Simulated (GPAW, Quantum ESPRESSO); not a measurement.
# O K ELNES/XANES of IrO2 (P4_2/mnm) from DFT, part 4 of 5

Do two independent programs agree on the O K edge of IrO2 (P4_2/mnm)? The same cell and functional are run with XSpectra and with GPAW.

Quantum ESPRESSO 7.5 and GPAW 26.7.0; core-hole supercells, plane-wave PAW LDA.

So far. Step 8 (Spectrum with XCH, O atom 3 (Quantum ESPRESSO)): The total-energy difference is 534.42 eV. One term is added: -8.83 eV, since the hole is spin-paired here and a spin-polarised one costs that much less in the free atom (computed apart). The photon energy is then 525.59 eV. The functional leaves an error in such absolute values: in the free atom LDA prices this hole 4.1 eV below PBE (computed apart), and PBE is itself good to a few eV.

**11. Spectrum without a core hole, O atom 3 (GPAW)**

Level of this step: X-ray absorption from dipole matrix elements to empty bands, plane-wave PAW LDA (GPAW).

This cheap baseline ignores the attraction of the hole: it shows the absorber's empty states as they are in the ground state. The data set with a hole of occupation 0 only carries the core orbital.

xas.py

```python
import numpy as np
from ase import Atoms
from ase.parallel import parprint, paropen
from gpaw import GPAW, PW, FermiDirac, Mixer, MixerDif, setup_paths
from gpaw.test import gen
setup_paths.insert(0, '.')
gen('O', name='nch1s', xcname='LDA', corehole=(1, 0, 0), write_xml=True)
from gpaw.mpi import world
world.barrier()

atoms = Atoms('Ir2O4',
    cell=[[4.5051, 0, 0],
     [0, 4.5051, 0],
     [0, 0, 3.1586]],
    scaled_positions=[[0.5, 0.5, 0.5],
     [0, 0, 0],
     [0.8077, 0.1923, 0.5],
     [0.6923, 0.6923, 0],
     [0.1923, 0.8077, 0.5],
     [0.3077, 0.3077, 0]],
    pbc=True)
atoms.calc = calc = GPAW(legacy_gpaw=True, mode=PW(500, force_complex_dtype=True), xc='LDA', setups={2: 'nch1s'},
    kpts={'size': (8, 8, 11), 'gamma': True}, occupations=FermiDirac(0.1),
    charge=0, mixer=Mixer(0.1, 5, 50), maxiter=150,
    convergence={'density': 0.0001, 'eigenstates': 1e-6}, txt='scf.txt')
energy = atoms.get_potential_energy() + calc.get_reference_energy()
ef = calc.get_fermi_level()
out = dict(energy=energy, fermi=ef, forces=atoms.get_forces().tolist())
parprint(f'all-electron energy {energy:.4f} eV, Fermi level {ef:.4f} eV')
ev = np.array([[calc.get_eigenvalues(k, s) for k in range(len(calc.get_ibz_k_points()))] for s in range(calc.get_number_of_spins())])
out['homo'], out['lumo'], out['counts'] = ev[ev < ef].max(), ev[ev > ef].min(), sorted(set((ev < ef).sum((0, 2)).tolist()))
out['filled'] = (ev[:, 0] < ef).sum(1).tolist()

from ase.units import Ha
from gpaw.xas import dipole_matrix_elements
nb = int(calc.get_number_of_electrons() / 2) + 51
top, nb = nb, nb + 8 + nb // 12
nscf = calc.fixed_density(kpts={'size': (6, 6, 9), 'gamma': True}, nbands=nb,
    convergence={'bands': top, 'eigenstates': 5e-3}, maxiter=60, txt='nscf.txt')
cell = atoms.cell.array
ops = [cell.T @ U.T @ np.linalg.inv(cell.T) for U in nscf.wfs.kd.symmetry.op_scc]
E = np.arange(-25, 34, 0.1)
fwhm = np.interp(E, [4, 25], [0.9, 3.5])
Y, X, zero, highest = 0, 0, 1e9, 1e9
for spin in range(nscf.get_number_of_spins()):
    wfs = nscf.wfs
    mine = wfs.bd.get_slice()  # this rank's bands
    A = dipole_matrix_elements(wfs.setups[2])
    eps = np.zeros((wfs.kd.nibzkpts, nb))
    d = np.zeros((3, A.shape[1], wfs.kd.nibzkpts, nb), complex)
    for kpt in wfs.kpt_u:
        if kpt.s == spin and 2 in kpt.P_ani:
            eps[kpt.k, mine] = kpt.eps_n * Ha
            d[:, :, kpt.k, mine] = (kpt.weight * wfs.nspins / 2) ** 0.5 * np.inner(A, kpt.P_ani[2])
    world.sum(eps)
    world.sum(d)
    T = np.einsum('amkn,bmkn->abkn', d, d.conj()).real
    T = sum(np.einsum('ai,ijkn,bj->abkn', R, T, R) for R in ops) / len(ops)
    empty = eps > ef
    zero, highest = min(zero, eps[empty].min()), min(highest, eps[:, top - 1].min())
    lines = [(eps, T, empty)] if spin == 0 else lines + [(eps, T, empty)]
for eps, T, empty in lines:
    f = np.einsum('aakn->akn', T).reshape(3, -1)
    x = eps.ravel() - zero
    w = np.interp(x, E, fwhm) / 2.35482
    g = np.exp(-0.5 * ((E[:, None] - x) / w) ** 2) / (w * (2 * np.pi) ** 0.5)
    Y = Y + (f * empty.ravel()) @ g.T
    X = X + (f * ~empty.ravel()) @ g.T
out.update(E=E.round(2).tolist(), xas=Y.tolist(), xes=X.tolist(), zero=zero, valid=highest - zero, nk=len(eps), nb=nb)
for i in range(0, len(E), 10):
    parprint(f'{E[i]:7.2f}', *(f'{v:10.3e}' for v in Y[:, i]))
import json
with paropen('out.json', 'w') as f:
    json.dump(out, f)
```

Command:

```sh
> OMP_NUM_THREADS=1 mpirun -n 4 gpaw python xas.py
```

Numbers of over 12 decimals in the logs are rounded to 6 here.

The program printed:

```text
Input parameters:
  convergence: {density: 0.0001,
                eigenstates: 1e-06}
  kpts: {gamma: True,
         size: (8, 8, 11)}
  maxiter: 150
  mixer: {backend: pulay,
          beta: 0.1,
          method: separate,
          nmaxold: 5,
          weight: 50}
  mode: {ecut: 500.0,
         force_complex_dtype: True,
         name: pw}
  occupations: {fixmagmom: False,
                name: fermi-dirac,
[...]
*p    :     0.662075
*d    :     0.000000
--------------------------------

Diagonalizing with gridspacing h=0.050

state   all-electron     PAW
-------------------------------
2s:      -0.872866    -0.873954
2p:      -0.337925    -0.341740
*d:                    0.050276
*f:                    0.077289
-------------------------------
all-electron energy -976585.6376 eV, Fermi level 8.5377 eV
[...]
32.00  4.700e-05  4.700e-05  8.958e-05
  33.00  5.438e-05  5.438e-05  9.347e-05
[key lines of the parts left out:]
Converged after 11 iterations.
Dipole moment: (-0.000036, 0.000036, 0.000000) |e|*Ang
Free energy:    -49.576635
Fermi level: 8.53773
```

The O K spectrum, O atom 3, no core hole (energy from the lowest empty level; intensity scaled to a mean of 1 over the first 20 eV; polarised curves are means over the symmetry-equivalent atoms):

```csv
E (eV),isotropic,ε ⊥ c,ε ∥ c
-2.0,0.00,0.00,0.00
-0.5,0.26,0.39,0.01
1.0,0.62,0.76,0.34
2.5,1.35,0.88,2.30
4.0,2.37,1.98,3.15
5.5,0.27,0.33,0.14
7.0,0.47,0.48,0.46
8.5,1.19,1.12,1.33
10.0,1.54,1.18,2.25
11.5,1.31,1.08,1.79
13.0,1.24,1.48,0.75
14.5,1.03,1.31,0.46
16.0,0.64,0.73,0.45
17.5,0.45,0.39,0.58
19.0,0.39,0.32,0.52
20.5,0.46,0.52,0.36
22.0,0.56,0.68,0.32
23.5,0.54,0.61,0.40
25.0,0.54,0.56,0.50
26.5,0.58,0.59,0.56
28.0,0.55,0.52,0.61
29.5,0.54,0.46,0.70
31.0,0.60,0.47,0.86
```

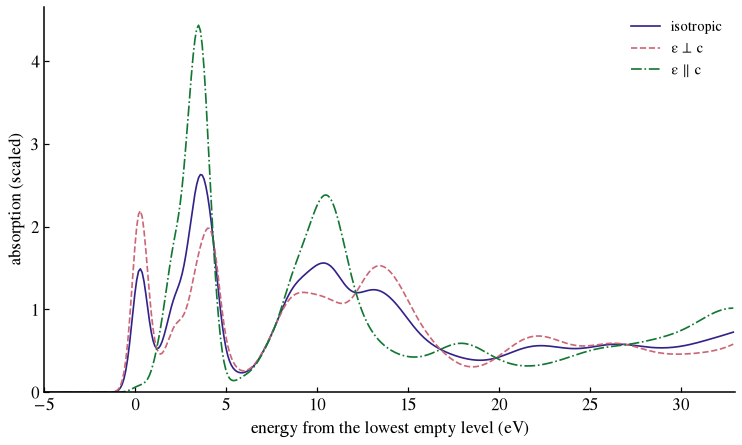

The O K edge, O atom 3, no core hole: main maxima at 0.3, 3.6 and 10.4 eV.

Main maxima below 24 eV (height): 0.3 eV (1.49), 3.6 eV (2.63) and 10.4 eV (1.56). 

The same matrix elements for filled bands give the O K emission of O atom 3 (ground-state approximation; energy from the lowest empty level, largest value 1):

```csv
E (eV),emission
-24.0,0.00
-22.5,0.00
-21.0,0.00
-19.5,0.00
-18.0,0.00
-16.5,0.00
-15.0,0.00
-13.5,0.00
-12.0,0.00
-10.5,0.01
-9.0,0.40
-7.5,0.58
-6.0,0.84
-4.5,0.85
-3.0,0.38
-1.5,0.41
0.0,0.19
1.5,0.00
3.0,0.00
```

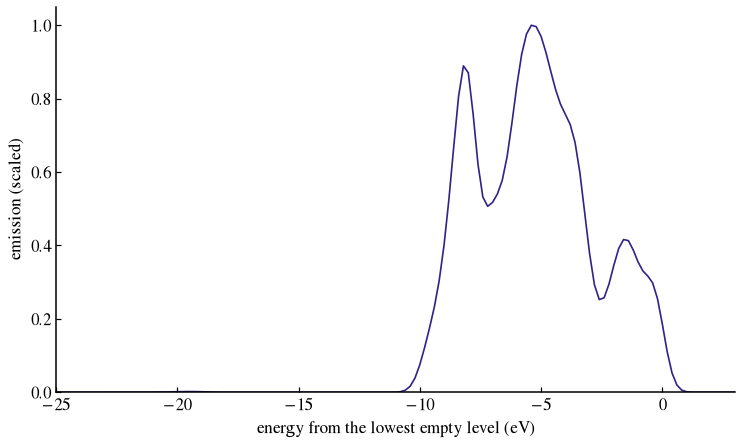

X-ray emission from the filled bands.

Emission maxima: -8.2 eV (0.89), -5.4 eV (1.00) and -1.6 eV (0.42).

**12. Reference energy of the supercell (GPAW)**

Total energies of two programs can't be mixed, so the cell and mesh of GPAW's hole run get a reference energy of their own.

scf.py

```python
import numpy as np
from ase import Atoms
from ase.parallel import parprint, paropen
from gpaw import GPAW, PW, FermiDirac, Mixer, MixerDif, setup_paths
from gpaw.test import gen
setup_paths.insert(0, '.')
gen('O', name='nch1s', xcname='LDA', corehole=(1, 0, 0), write_xml=True)
from gpaw.mpi import world
world.barrier()

atoms = Atoms('Ir4O8',
    cell=[[4.5051, 0, 3.1586],
     [0, 4.5051, 3.1586],
     [-4.5051, 0, 3.1586]],
    scaled_positions=[[0.25, 0.5, 0.75],
     [0.75, 0.5, 0.25],
     [0, 0, 0],
     [0.5, 0, 0.5],
     [0.5577, 0.1923, 0.75],
     [0.0577, 0.1923, 0.25],
     [0, 0.6923, 0.3077],
     [0.5, 0.6923, 0.8077],
     [0.9423, 0.8077, 0.75],
     [0.4423, 0.8077, 0.25],
     [0, 0.3077, 0.6923],
     [0.5, 0.3077, 0.1923]],
    pbc=True)
atoms.calc = calc = GPAW(legacy_gpaw=True, mode=PW(500, force_complex_dtype=True), xc='LDA', setups={4: 'nch1s'},
    kpts={'size': (5, 5, 5), 'gamma': True}, occupations=FermiDirac(0.1),
    charge=0, mixer=Mixer(0.1, 5, 50), maxiter=150,
    convergence={'density': 0.0001, 'eigenstates': 1e-6}, txt='scf.txt')
energy = atoms.get_potential_energy() + calc.get_reference_energy()
ef = calc.get_fermi_level()
out = dict(energy=energy, fermi=ef, forces=atoms.get_forces().tolist())
parprint(f'all-electron energy {energy:.4f} eV, Fermi level {ef:.4f} eV')
ev = np.array([[calc.get_eigenvalues(k, s) for k in range(len(calc.get_ibz_k_points()))] for s in range(calc.get_number_of_spins())])
out['homo'], out['lumo'], out['counts'] = ev[ev < ef].max(), ev[ev > ef].min(), sorted(set((ev < ef).sum((0, 2)).tolist()))
out['filled'] = (ev[:, 0] < ef).sum(1).tolist()
import json
with paropen('out.json', 'w') as f:
    json.dump(out, f)
```

Command:

```sh
> OMP_NUM_THREADS=1 mpirun -n 4 gpaw python scf.py
```

The program printed:

```text
Input parameters:
  convergence: {density: 0.0001,
                eigenstates: 1e-06}
  kpts: {gamma: True,
         size: (5, 5, 5)}
  maxiter: 150
  mixer: {backend: pulay,
          beta: 0.1,
          method: separate,
          nmaxold: 5,
          weight: 50}
  mode: {ecut: 500.0,
         force_complex_dtype: True,
         name: pw}
  occupations: {fixmagmom: False,
                name: fermi-dirac,
[...]
2s(2) :    -0.872866     1.079797
*s    :     0.127134
2p(4) :    -0.337925     0.876472
*p    :     0.662075
*d    :     0.000000
--------------------------------

Diagonalizing with gridspacing h=0.050

state   all-electron     PAW
-------------------------------
2s:      -0.872866    -0.873954
2p:      -0.337925    -0.341740
*d:                    0.050276
*f:                    0.077289
-------------------------------
all-electron energy -1953171.2667 eV, Fermi level 8.5399 eV
[key lines of the parts left out:]
Converged after 14 iterations.
Dipole moment: (-0.000000, -0.000000, -0.000000) |e|*Ang
Free energy:    -99.149049
Fermi level: 8.53993
```

Reference energy: -1953171.267 eV with the cores included.

(Continued in part 5 of 5.)

[Banner, clock and machine lines of the logs are left out without a mark of their own.]

[Logs are printed without paths, hosts, clocks, repeated set-up lines and the standing remarks that a program may print on its own settings, such as how far it seeks lower states.]

[Hosts, paths, dates, database ids (printed as entryN), source tags and the programs' standing remarks are cut or masked in the printed files.]

[Lists of maxima count a maximum above −3 eV only where it reaches 4 % of the highest in the window and stands out from its surroundings by 2 % of it (1.5 % where it reaches 55 %); shoulders and weaker maxima are passed over, and of the rest the first, up to two pre-edge ones and the few strongest are named.]
